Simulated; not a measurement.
**LaCl: single-point calculation**

The run: single-point calculation of LaCl (R-3m, 4 atoms in the cell). Method and program: DFT r2SCAN, scalar-relativistic, plane waves, PAW, no spin polarisation.

The structure derives from an entry of the Crystallography Open Database. Figures and captions count atoms from 1; the log counts them from 0 in places.

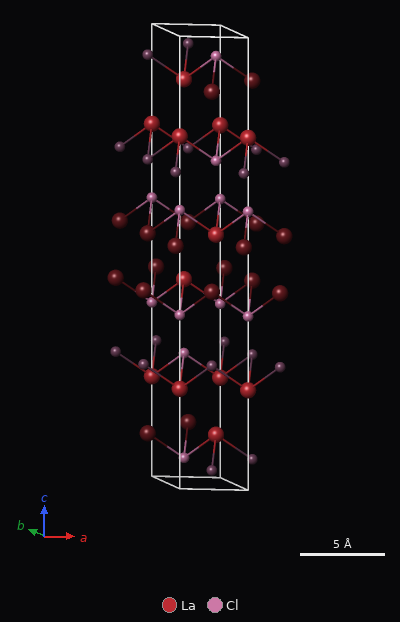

Fig. 1: The input geometry (ball-and-stick view of the cell 3 times as large as that of the calculation, set on its symmetry axes, seen slightly off an axis; neighbours outside the cell are drawn fainter). An atom can appear more than once, as a periodic image.

Input
```yaml
crystal:
  lattice:
    - [2.05811585, 1.18825374, 9.22923031]
    - [-2.05811585, 1.18825374, 9.22923031]
    - [0.0, -2.37650748, 9.22923031]
  atoms:
    - { symbol: La, position: [0.22101, 0.22101, 0.22101] }
    - { symbol: La, position: [0.77899, 0.77899, 0.77899] }
    - { symbol: Cl, position: [0.3843, 0.3843, 0.3843] }
    - { symbol: Cl, position: [0.6157, 0.6157, 0.6157] }
basis:
  ecutwfc: 500
kpoints:
  mp_grid: { grid: [6, 6, 6] }
hamiltonian:
  xc: r2scan
scf:
  occupations: { method: gaussian, width: 0.1 }
output:
  forces: true
  stress: true
  eigenvalues: true
```

Run on 8 threads of Arm Neoverse V2, 24 GiB of memory available, shared host.

Launch command:
```bash
dft run input.yaml --threads 8 --pin off --max-ram 14336MiB --backend cpu --events-out ev --progress --plain --runs-dir out
```

The program's output
```
basis.fft_grid_basis auto: the FFT boxes are laid along the combinations [[1, 0, -1], [0, 1, -1], [0, 0, 1]] of the cell's own vectors, 4.116, 4.116 and 9.530 Å long. The dense box has 32×32×72 points. Along the cell's own vectors, as sized, it would have 72×72×72, 5.06 times as many. Of the 12 symmetry operations that the crystal satisfies within crystal.symmetry.tolerance (time reversal apart; of a slab, those that keep its plane) the dense box along the cell's own vectors carries 12, and the one as laid loses 8 of those. basis.fft_grid_basis: typed keeps the cell's own vectors: state it where this run's energies or levels are differenced outside the engine with another run's, or held beside a run that keeps those vectors.
Engine: dft, aarch64-unknown-linux-gnu
Pseudopotentials: kind: paw
Pseudopotential: La, paw, valence charge 11, recommended cutoff 500 eV (meta_gga), La.paw
Pseudopotential: Cl, paw, valence charge 7, recommended cutoff 500 eV (meta_gga), Cl.paw
Functional definition: r2SCAN
  parameter k0 = 0.174
  parameter k1 = 0.065
  parameter a1 = 4.9479
  exchange = r2scan_x(k0 = k0, k1 = k1, a1 = a1)
  correlation = r2scan_c
Crystal: 4 atoms, lattice volume = 135.424 Å³
Basis set: ecut = 500 eV, 3453 PW (Γ), FFT grids on a1−a3, a2−a3, a3, exchange–correlation on 128×128×288 points (64 copies of the dense FFT grid, shifted against one another)
Bands: 22, of which v1, the nominal top of the filled ones, is band 18 counted from 1 (17 counted from 0)
Symmetry: 12 space group operations
Space group: R-3m (ITA 166), of the structure as read, at distance tolerance 5.1e-5 Å
k-points: 32 of 216
Non-local potential: La, projectors of the file, l = 0: 3, l = 1: 2, l = 2: 2, l = 3: 3
Non-local potential: Cl, projectors of the file, l = 0: 2, l = 1: 2, l = 2: 2
PAW form: soft (Blöchl's): semilocal exchange-correlation on the pseudo side does not see the compensation charge
PAW frozen core: La, regenerated for the run's functional (the file was generated under x = pbe(κ = 0.804, μ = 0.2195149727645171), c = pbe(β = 0.06672455060314922))
PAW frozen core: Cl, regenerated for the run's functional (the file was generated under x = pbe(κ = 0.804, μ = 0.2195149727645171), c = pbe(β = 0.06672455060314922))
PAW one-centre angular grid: La, 974 points (default); XC on 160 Gauss nodes
PAW one-centre angular grid: Cl, 302 points (default); XC on 160 Gauss nodes
Initial density: superposition of atomic densities (neutral atoms: chi_scale 0, normalization atom), corrected by the library's trained network
Initial wavefunctions: pseudopotential atomic-orbital guess
Functional: x = r2scan, c = r2scan; τ floored in thin density (d = 2e-4 eV/Å³)
SCF iter   1: F=—  HF=-14702.987169 eV  |F-HF|=—  |Δ(HF+E_count)|=         —  Δρ=8.74e-3  dr2=1.50e-1  dr2_τ=1.26e-2  ethr=1.77e-3  ⟨swp⟩=6.6  Hψ=3591  notcnv=0
preconditioner: auto → LDOS  [metal: Δε(μ)=0.073 eV  Ē_g=5.507 eV  σ=0.100 eV  W_gap=0.38  n_scr=30 (ndim 8)  ℏωp=12.8 eV  f_vac=0.035  D(μ)=9.74/eV (n_scr^D=106)  β→1.0]
SCF iter   2: F=—  HF=-14703.098962 eV  |F-HF|=—  |Δ(HF+E_count)|=   1.12e-1  Δρ=5.48e-3  dr2=4.25e-2  dr2_τ=2.10e-3  ethr=4.17e-4  ⟨swp⟩=5.8  Hψ=2006  notcnv=0
SCF iter   3: F=—  HF=-14703.092603 eV  |F-HF|=—  |Δ(HF+E_count)|=   6.36e-3  Δρ=1.24e-3  dr2=4.10e-3  dr2_τ=5.54e-5  ethr=1.18e-4  ⟨swp⟩=4.4  Hψ=1873  notcnv=0
SCF iter   4: F=—  HF=-14703.093607 eV  |F-HF|=—  |Δ(HF+E_count)|=   1.00e-3  Δρ=4.99e-4  dr2=4.18e-4  dr2_τ=1.40e-5  ethr=1.14e-5  ⟨swp⟩=2.3  Hψ=1130  notcnv=0
SCF iter   5: F=—  HF=-14703.093693 eV  |F-HF|=—  |Δ(HF+E_count)|=   8.69e-5  Δρ=2.38e-4  dr2=1.06e-4  dr2_τ=3.61e-6  ethr=1.16e-6  ⟨swp⟩=2.6  Hψ=1305  notcnv=0
SCF iter   6: F=—  HF=-14703.093743 eV  |F-HF|=—  |Δ(HF+E_count)|=   4.92e-5  Δρ=6.43e-5  dr2=1.47e-5  dr2_τ=1.68e-7  ethr=2.94e-7  ⟨swp⟩=2.0  Hψ=967  notcnv=0
SCF iter   7: F=—  HF=-14703.093747 eV  |F-HF|=—  |Δ(HF+E_count)|=   3.95e-6  Δρ=2.34e-5  dr2=2.10e-6  dr2_τ=2.45e-8  ethr=4.08e-8  ⟨swp⟩=2.0  Hψ=1214  notcnv=0
SCF iter   8: F=—  HF=-14703.093747 eV  |F-HF|=—  |Δ(HF+E_count)|=   5.93e-9  Δρ=1.26e-5  dr2=5.64e-7  dr2_τ=1.32e-8  ethr=5.83e-9  ⟨swp⟩=2.8  Hψ=1354  notcnv=0
SCF iter   9: F=-14703.093747 eV  HF=-14703.093747 eV  |F-HF|=5.53e-8  |Δ(HF+E_count)|=   2.69e-8  Δρ=5.13e-6  dr2=3.21e-8  dr2_τ=1.40e-9  ethr=2.78e-10  ⟨swp⟩=9.3  Hψ=4571  notcnv=0
SCF 1 converged in 9 iterations: F = -14703.093747 eV  dr2 = 3.21e-8
  greatest PAW one-centre occupation: 0.966 electrons in one spin orbital (limit 2), on the La atom at site 1 (counted from 0), in its partial waves of l = 0
```

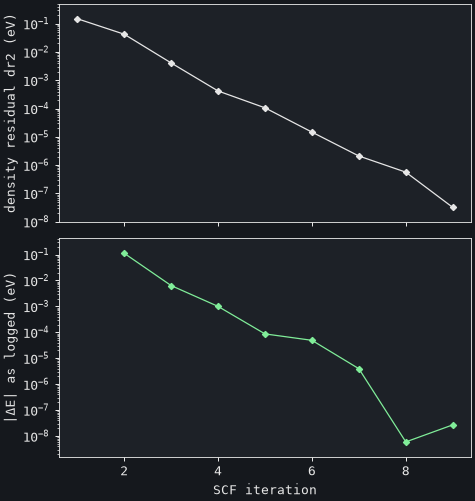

Fig. 2: Convergence of the self-consistent field: density residual dr2 and size of the energy change against the SCF iteration. The residual falls at every step.

```
SCF converged after 9 iterations
Free energy (F): -14703.093747 eV
Harris-Foulkes:  -14703.093747 eV  (|F-HF|=5.53e-8)
Internal energy: -14703.047028 eV  (E = F + TS)
E sigma→0 (E₀):  -14703.070387 eV
Entropy (-TS):   -0.046718 eV (-11.680 meV/atom)
Fermi energy:    7.712120 eV
--- Per-component energies (eV) ---
  E_band       = -206.893495
  E_kinetic    = 703.038385
  E_local      = -1356.196083  (includes V_loc(G=0)·N_el)
  E_nonlocal   = 244.640681
  E_hartree    = 437.586888
  E_xc         = -470.836426
  E_vxc        = -587.366679  (∫ρ·V_xc dr)
  E_paw        = -12208.341046  (= ΣΔE_a)
  E_vpaw       = -116.414626  (= ΣTr[D̂ρ^β])
  E_aug_tail   = 0.000078  (compensation charges beyond the density's cutoff)
  E_vtau       = 30.231114  (kinetic-family band-sum trace: ∫τ·v_τ [+ j·A + Jᵃ·Aᵃ] dr)
  E_ewald      = -2052.803717
  E_core_change = -0.135789  (= ΣΔE_core)
  E_smearing   = -0.046718  (= −TS)
  E_closure    = -0.000000  (closes the sum)
  Σ components = -14703.093747   (vs F -14703.093747, Δ=0.00e0)
--- Forces (eV/Å), atoms counted from 1 ---
  atom   1  La     0.00000000    -0.00000000    -0.17171140
  atom   2  La     0.00000000     0.00000000     0.17171140
  atom   3  Cl     0.00000000     0.00000000    -0.03981620
  atom   4  Cl     0.00000000    -0.00000000     0.03981620
  max |Σ_I F_I| component: 6.94e-18 eV/Å
--- Stress (GPa, compression-positive) ---
       -0.298586       0.000000       0.000000
        0.000000      -0.298586       0.000000
        0.000000       0.000000       0.328308
  P = ⅓ Tr σ = -0.0896 GPa (-0.896 kbar)
--- Band table (eV; the first three rows and the last of 32) ---
  k-point 0: bands = ["-26.7308", "-26.6562", "-10.9420", "-10.6046", "-9.7785", "-9.7785", "-9.6912", "-9.6912", "-9.1003", "-8.7034", "1.7180", "2.5203", "2.5203", "2.6849", "2.6937", "2.6937", "6.3639", "7.2731", "8.9937", "8.9937", "9.1295", "9.2640"]
  k-point 1: bands = ["-26.7140", "-26.6481", "-10.8637", "-10.6737", "-9.9904", "-9.8194", "-9.7838", "-9.7140", "-8.9494", "-8.7573", "1.8179", "2.3709", "2.4952", "2.5269", "2.7041", "2.7568", "6.7454", "7.2839", "8.2319", "9.0452", "9.1783", "9.3005"]
  k-point 2: bands = ["-26.6776", "-26.6345", "-10.8566", "-10.7803", "-10.2061", "-9.8960", "-9.7923", "-9.7626", "-8.9324", "-8.8405", "1.7745", "2.1323", "2.4522", "2.4757", "2.6934", "2.8224", "7.1258", "7.4513", "7.7720", "8.8093", "9.1909", "9.3257"]
  k-point 31: bands = ["-26.7308", "-26.6562", "-10.8584", "-10.7168", "-9.7784", "-9.7784", "-9.6914", "-9.6914", "-8.9720", "-8.8033", "1.7741", "2.5461", "2.5461", "2.5796", "2.6667", "2.6667", "6.6274", "7.1770", "8.9630", "8.9630", "9.1357", "9.2741"]
```

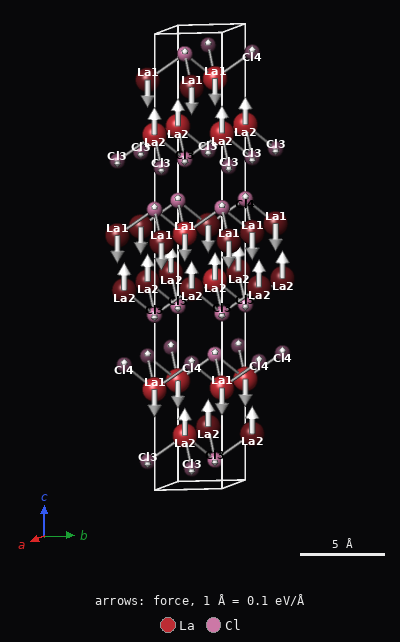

Fig. 3: Forces on the atoms as white arrows (ball-and-stick view of the cell 3 times as large as that of the calculation, set on its symmetry axes, seen slightly off an axis; neighbours outside the cell are drawn fainter; atoms are numbered from 1 in the order of the input). The largest act on La1, La2 (0.17 eV/Å). The geometry is not a stationary point of this energy.

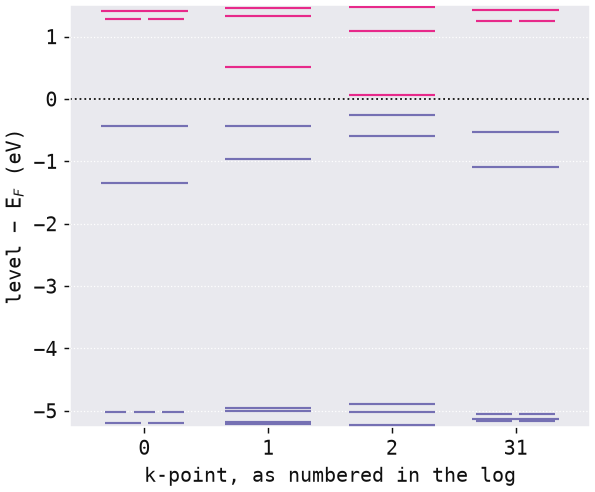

Fig. 4: Kohn–Sham levels near the Fermi level (dotted) at the few k-points that the log prints; levels within 0.02 eV of each other stand side by side. The system is metallic on the full mesh.

Results in brief

- outcome: converged
- space group (tolerance 0.01 Å): R-3m (166)
- electrons treated: 36
- free energy: −14703.0937 eV
- Fermi energy: 7.712 eV
- gap on the k-point mesh: none (metallic)
- pressure: −0.09 GPa
- largest force (length of the vector): 0.172 eV/Å
- wall time: 2.9 s (CPU time 20 s)
- peak memory: 0.88 GiB
